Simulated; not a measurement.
Run report: ScAl3, single-point calculation

System: ScAl3 (interface cell, 16 atoms in the cell).
Method: DFT PBEsol, scalar-relativistic, plane waves, PAW, no spin polarisation.

The structure derives from a Materials Project entry. It belongs to a series of runs on one base structure; here: antiphase boundary on (0 0 1), shift by [0.5, 0.5, 0] of the cube, relaxed, on a denser mesh. Figures and captions count atoms from 1; the log counts them from 0 in places.

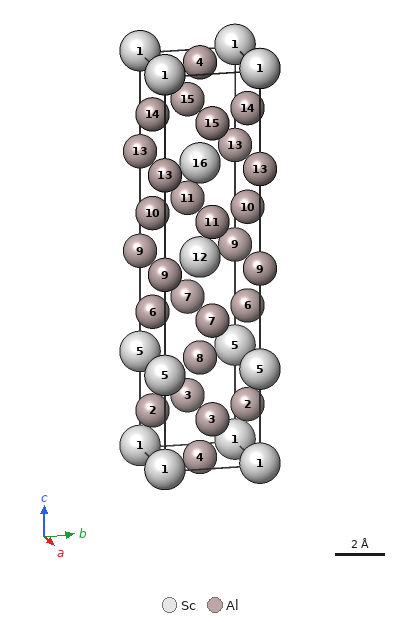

Figure 1. The input geometry (spheres-only view of the cell of the calculation, seen slightly off an axis; atoms are numbered from 1 in the order of the input). An atom can appear more than once, as a periodic image.

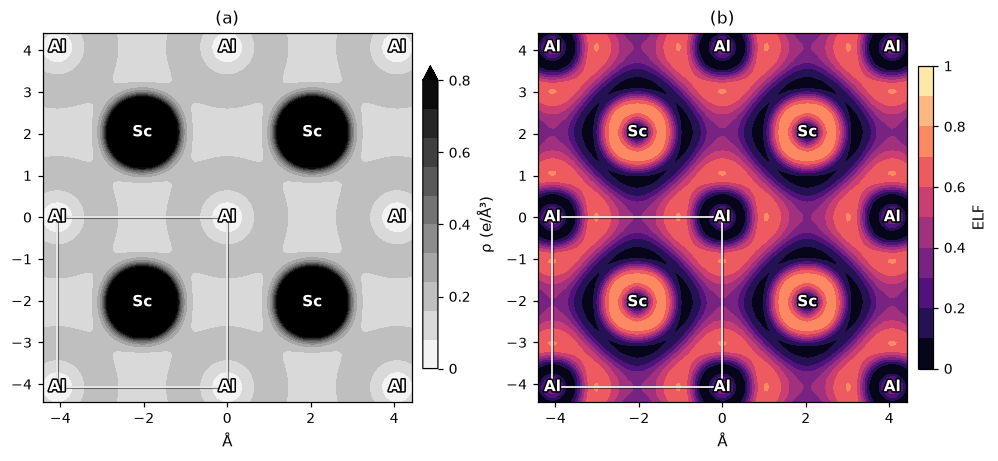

Figure 2. (a) valence pseudo-density; (b) ELF on the (001) plane of the calculation cell. The section cuts through Al and Sc sites. Sc–Al (2.88 Å): ρ at the midpoint is about 0.17 e/Å³; the ELF is about 0.30 at the midpoint (no localised pair between them). Away from the nuclei the density in this plane falls to 0.12 e/Å³ at its lowest. The strong features right at Sc lie inside the PAW spheres (semicore, d or f shells) and say nothing about bonding. In a PAW calculation such maps are meaningful between the atoms, not at the nuclei.

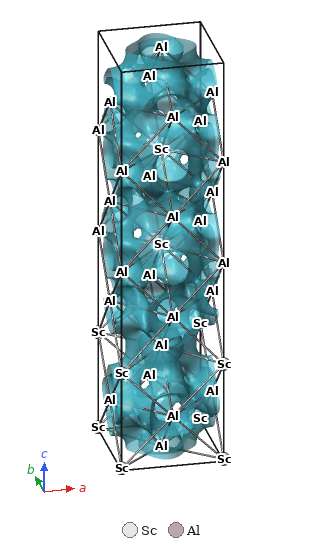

Figure 3. Isosurface of the ELF at 0.6 (cyan), seen at an oblique angle. Only the valence region is drawn (cores and ρ < 0.01 e/Å³ removed). Sticks mark near contacts. The outline is the calculation cell. Values along the shortest contacts: Sc–Al (2.86 Å): the ELF is about 0.30 at the midpoint; no shared electron pair. Al–Al (2.88 Å): the ELF peaks at about 0.70 between the atoms.

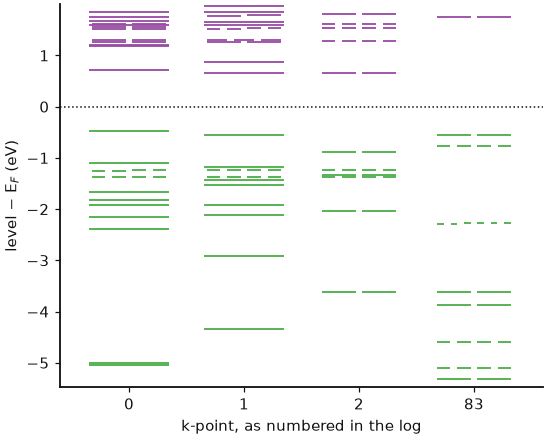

Figure 4. Kohn–Sham levels near the Fermi level (dotted) at the few k-points that the log prints; levels within 0.02 eV of each other stand side by side. The system is metallic on the full mesh.

The input that produced these results follows, with the program's output.

### Input
```yaml
crystal:
  lattice:
    - [4.0712986158, 0.0, 0.0]
    - [0.0, 4.0712986158, 0.0]
    - [0.0, 0.0, 16.9107094153]
  atoms:
    - { symbol: Sc, position: [0.0, 0.0, 0.0058572601] }
    - { symbol: Al, position: [0.5, 0.0, 0.125] }
    - { symbol: Al, position: [0.0, 0.5, 0.125] }
    - { symbol: Al, position: [0.5, 0.5, -0.0010666036] }
    - { symbol: Sc, position: [0.0, 0.0, 0.2441427399] }
    - { symbol: Al, position: [0.5, 0.0, 0.375] }
    - { symbol: Al, position: [0.0, 0.5, 0.375] }
    - { symbol: Al, position: [0.5, 0.5, 0.2510666036] }
    - { symbol: Al, position: [0.0, 0.0, 0.4989333964] }
    - { symbol: Al, position: [0.5, 0.0, 0.625] }
    - { symbol: Al, position: [0.0, 0.5, 0.625] }
    - { symbol: Sc, position: [0.5, 0.5, 0.5058572601] }
    - { symbol: Al, position: [0.0, 0.0, 0.7510666036] }
    - { symbol: Al, position: [0.5, 0.0, 0.875] }
    - { symbol: Al, position: [0.0, 0.5, 0.875] }
    - { symbol: Sc, position: [0.5, 0.5, 0.7441427399] }
basis:
  ecutwfc: 420
kpoints:
  mp_grid: { grid: [12, 12, 4] }
hamiltonian:
  xc: pbesol
scf:
  occupations: { method: gaussian, width: 0.1 }
output:
  forces: true
  stress: true
  eigenvalues: true
  write_density: true
  write_potential: true
  elf: true
  volumetric_format: npy
```

Command:
```bash
dft run input.yaml --threads 4 --pin off --max-ram 11264MiB --backend cpu --events-out ev --progress --plain --runs-dir out
```

### Output
```
Engine: dft, x86_64-unknown-linux-gnu
Pseudopotentials: kind: paw
Pseudopotential: Sc, paw, valence charge 11, recommended cutoff 420 eV (normal), Sc.paw
Pseudopotential: Al, paw, valence charge 3, recommended cutoff 420 eV (normal), Al.paw
Functional definition: PBEsol
  exchange = pbesol_x
  correlation = pbesol_c
Crystal: 16 atoms, lattice volume = 280.303 Å³
Basis set: ecut = 420 eV, 5497 PW (Γ), exchange–correlation on 60×60×240 points (8 copies of the dense FFT grid, shifted against one another)
Bands: 56, of which v1, the nominal top of the filled ones, is band 40 counted from 1 (39 counted from 0)
Symmetry: 32 space group operations
Space group: I4/mmm (ITA 139), of the structure as read, at distance tolerance 6.5e-5 Å
k-points: 84 of 576
Non-local potential: Sc, projectors of the file, l = 0: 3, l = 1: 2, l = 2: 3, l = 3: 1
Non-local potential: Al, projectors of the file, l = 0: 2, l = 1: 2, l = 2: 1
PAW form: soft (Blöchl's): semilocal exchange-correlation on the pseudo side does not see the compensation charge
PAW frozen core: Sc, regenerated for the run's functional, and the local potential with it (the file was generated under x = pbe(κ = 0.804, μ = 0.2195149727645171), c = pbe(β = 0.06672455060314922))
PAW frozen core: Al, regenerated for the run's functional, and the local potential with it (the file was generated under x = pbe(κ = 0.804, μ = 0.2195149727645171), c = pbe(β = 0.06672455060314922))
PAW one-centre angular grid: Sc, 590 points (default); XC on 64 Gauss nodes
PAW one-centre angular grid: Al, 110 points (default); XC on 64 Gauss nodes
Initial density: superposition of atomic densities (neutral atoms: chi_scale 0, normalization atom), corrected by the library's trained network
Initial wavefunctions: pseudopotential atomic-orbital guess
Functional: x = pbesol(κ = 0.804, μ = 0.12345679012345678), c = pbesol(β = 0.046)
SCF iter   1: F=—  HF=-14746.800567 eV  |F-HF|=—  |Δ(HF+E_count)|=         —  Δρ=3.27e-3  dr2=3.51e-2  ethr=1.77e-3  ⟨swp⟩=7.9  Hψ=22974  notcnv=0  defer=14
preconditioner: auto → Kerker (q_TF=auto, 2.214 Å⁻¹)  [metal: Δε(μ)=0.008 eV  Ē_g=5.420 eV  σ=0.100 eV  W_gap=0.04  n_scr=50 (ndim 8)  ℏωp=15.4 eV  f_vac=0.000  D(μ)=8.14/eV (n_scr^D=60)]
SCF iter   2: F=—  HF=-14746.794726 eV  |F-HF|=—  |Δ(HF+E_count)|=   5.84e-3  Δρ=1.92e-3  dr2=1.35e-2  ethr=4.39e-5  ⟨swp⟩=1.3  Hψ=5524  notcnv=0  defer=19
SCF iter   3: F=—  HF=-14746.790818 eV  |F-HF|=—  |Δ(HF+E_count)|=   3.91e-3  Δρ=2.38e-4  dr2=3.65e-4  ethr=1.68e-5  ⟨swp⟩=2.1  Hψ=5922  notcnv=0  defer=19
SCF iter   4: F=—  HF=-14746.790720 eV  |F-HF|=—  |Δ(HF+E_count)|=   9.73e-5  Δρ=5.53e-5  dr2=6.92e-6  ethr=4.57e-7  ⟨swp⟩=2.0  Hψ=5975  notcnv=0  defer=19
SCF iter   5: F=—  HF=-14746.791102 eV  |F-HF|=—  |Δ(HF+E_count)|=   3.82e-4  Δρ=1.87e-5  dr2=9.20e-7  ethr=8.64e-9  ⟨swp⟩=2.0  Hψ=7030  notcnv=0  defer=19
SCF iter   6: F=-14746.791102 eV  HF=-14746.791102 eV  |F-HF|=8.91e-9  |Δ(HF+E_count)|=   7.18e-8  Δρ=2.84e-6  dr2=2.56e-8  ethr=1.25e-10  ⟨swp⟩=12.1  Hψ=29908  notcnv=0
SCF 1 converged in 6 iterations: F = -14746.791102 eV  dr2 = 2.56e-8
  greatest PAW one-centre occupation: 0.998 electrons in one spin orbital (limit 2), on the Sc atom at site 15 (counted from 0), in its partial waves of l = 0
SCF converged after 6 iterations
Free energy (F): -14746.791102 eV
Harris-Foulkes:  -14746.791102 eV  (|F-HF|=8.91e-9)
Internal energy: -14746.750048 eV  (E = F + TS)
E sigma→0 (E₀):  -14746.770575 eV
Entropy (-TS):   -0.041054 eV (-2.566 meV/atom)
Fermi energy:    8.611586 eV
--- Per-component energies (eV) ---
  E_band       = -525.183895
  E_kinetic    = 1325.763984
  E_local      = -4076.858856  (includes V_loc(G=0)·N_el)
  E_nonlocal   = 463.319731
  E_hartree    = 1571.252543
  E_xc         = -889.574920
  E_vxc        = -868.727639  (∫ρ·V_xc dr)
  E_paw        = -9187.539281  (= ΣΔE_a)
  E_vpaw       = -511.192096  (= ΣTr[D̂ρ^β])
  E_aug_tail   = 0.000009  (compensation charges beyond the density's cutoff)
  E_ewald      = -3953.859027
  E_core_change = 0.745768  (= ΣΔE_core)
  E_smearing   = -0.041054  (= −TS)
  E_closure    = -0.000000  (closes the sum)
  Σ components = -14746.791102   (vs F -14746.791102, Δ=0.00e0)
--- Forces (eV/Å), atoms counted from 1 ---
  atom   1  Sc     0.00000000     0.00000000     0.04820697
  atom   2  Al     0.00000000    -0.00000000     0.00000000
  atom   3  Al     0.00000000     0.00000000     0.00000000
  atom   4  Al     0.00000000     0.00000000     0.02322863
  atom   5  Sc     0.00000000     0.00000000    -0.04820697
  atom   6  Al    -0.00000000     0.00000000     0.00000000
  atom   7  Al    -0.00000000     0.00000000     0.00000000
  atom   8  Al    -0.00000000     0.00000000    -0.02322863
  atom   9  Al     0.00000000     0.00000000     0.02322863
  atom  10  Al     0.00000000     0.00000000     0.00000000
  atom  11  Al     0.00000000    -0.00000000     0.00000000
  atom  12  Sc     0.00000000     0.00000000     0.04820697
  atom  13  Al    -0.00000000     0.00000000    -0.02322863
  atom  14  Al    -0.00000000     0.00000000     0.00000000
  atom  15  Al    -0.00000000     0.00000000    -0.00000000
  atom  16  Sc     0.00000000     0.00000000    -0.04820697
  max |Σ_I F_I| component: 3.47e-17 eV/Å
--- Stress (GPa, compression-positive) ---
       -2.754704       0.000000       0.000000
        0.000000      -2.754704       0.000000
        0.000000       0.000000       0.041049
  P = ⅓ Tr σ = -1.8228 GPa (-18.228 kbar)
--- Band table (eV; the first three rows and the last of 84) ---
  k-point 0: bands = ["-40.0000", "-40.0000", "-39.9992", "-39.9992", "-18.8022", "-18.7997", "-18.7915", "-18.7915", "-18.7912", "-18.7912", "-18.7900", "-18.7900", "-18.7897", "-18.7897", "-18.7830", "-18.7804", "-0.9797", "-0.4745", "-0.4292", "0.7391", "1.5636", "3.5710", "3.6112", "6.2257", "6.4658", "6.7017", "6.7904", "6.9441", "7.2299", "7.2299", "7.2332", "7.2332", "7.3653", "7.3653", "7.3717", "7.3717", "7.5096", "8.1377", "9.3353", "9.7893", "9.8138", "9.8734", "9.8734", "9.9192", "9.9192", "10.1340", "10.1340", "10.1614", "10.1614", "10.2005", "10.2206", "10.2247", "10.2919", "10.3664", "10.4693", "11.0269"]
  k-point 1: bands = ["-40.0000", "-40.0000", "-39.9992", "-39.9992", "-18.8019", "-18.8001", "-18.7915", "-18.7915", "-18.7913", "-18.7913", "-18.7899", "-18.7899", "-18.7898", "-18.7898", "-18.7825", "-18.7808", "-0.9462", "-0.6812", "-0.1639", "0.5270", "1.8287", "2.9407", "4.2786", "5.7009", "6.4913", "6.6845", "7.0800", "7.1855", "7.2304", "7.2304", "7.2327", "7.2327", "7.3662", "7.3662", "7.3708", "7.3708", "7.4422", "8.0542", "9.2768", "9.4911", "9.8809", "9.8809", "9.9069", "9.9136", "9.9136", "10.1364", "10.1364", "10.1561", "10.1561", "10.2091", "10.2682", "10.3826", "10.3918", "10.4590", "10.5789", "10.6575"]
  k-point 2: bands = ["-40.0000", "-40.0000", "-39.9992", "-39.9992", "-18.8010", "-18.8010", "-18.7914", "-18.7914", "-18.7914", "-18.7914", "-18.7898", "-18.7898", "-18.7898", "-18.7898", "-18.7816", "-18.7816", "-0.8462", "-0.8462", "0.1719", "0.1719", "2.3423", "2.3423", "4.9894", "4.9894", "6.5663", "6.5663", "7.2316", "7.2316", "7.2316", "7.2316", "7.2769", "7.2769", "7.3684", "7.3684", "7.3684", "7.3684", "7.7334", "7.7334", "9.2619", "9.2619", "9.8982", "9.8982", "9.8982", "9.8982", "10.1448", "10.1448", "10.1448", "10.1448", "10.2210", "10.2210", "10.2335", "10.2335", "10.4305", "10.4305", "10.6747", "10.6747"]
  k-point 83: bands = ["-39.9974", "-39.9974", "-39.9967", "-39.9967", "-18.8196", "-18.8196", "-18.8196", "-18.8196", "-18.8170", "-18.8170", "-18.8170", "-18.8170", "-18.7928", "-18.7928", "-18.7758", "-18.7758", "2.5733", "2.5733", "3.2910", "3.2910", "3.5082", "3.5082", "3.5082", "3.5082", "4.0102", "4.0102", "4.0102", "4.0102", "4.7353", "4.7353", "4.9950", "4.9950", "6.3283", "6.3283", "6.3311", "6.3311", "6.3311", "6.3311", "7.8460", "7.8460", "7.8460", "7.8460", "8.0630", "8.0630", "10.3697", "10.3697", "10.7312", "10.7312", "11.0437", "11.0437", "11.3934", "11.3934", "11.4517", "11.4517", "11.5756", "11.5756"]
```

### Results in brief

| quantity | value |
| --- | --- |
| outcome | converged |
| electrons treated | 80 |
| free energy | −14746.7911 eV |
| Fermi energy | 8.612 eV |
| gap on the k-point mesh | none (metallic) |
| largest force (length of the vector) | 0.048 eV/Å |
| hardware | 4 threads of Intel Xeon (Sapphire Rapids), 32 GiB of memory available, shared host |
| wall time | 19 s (CPU time 75 s) |
| peak memory | 1.4 GiB |
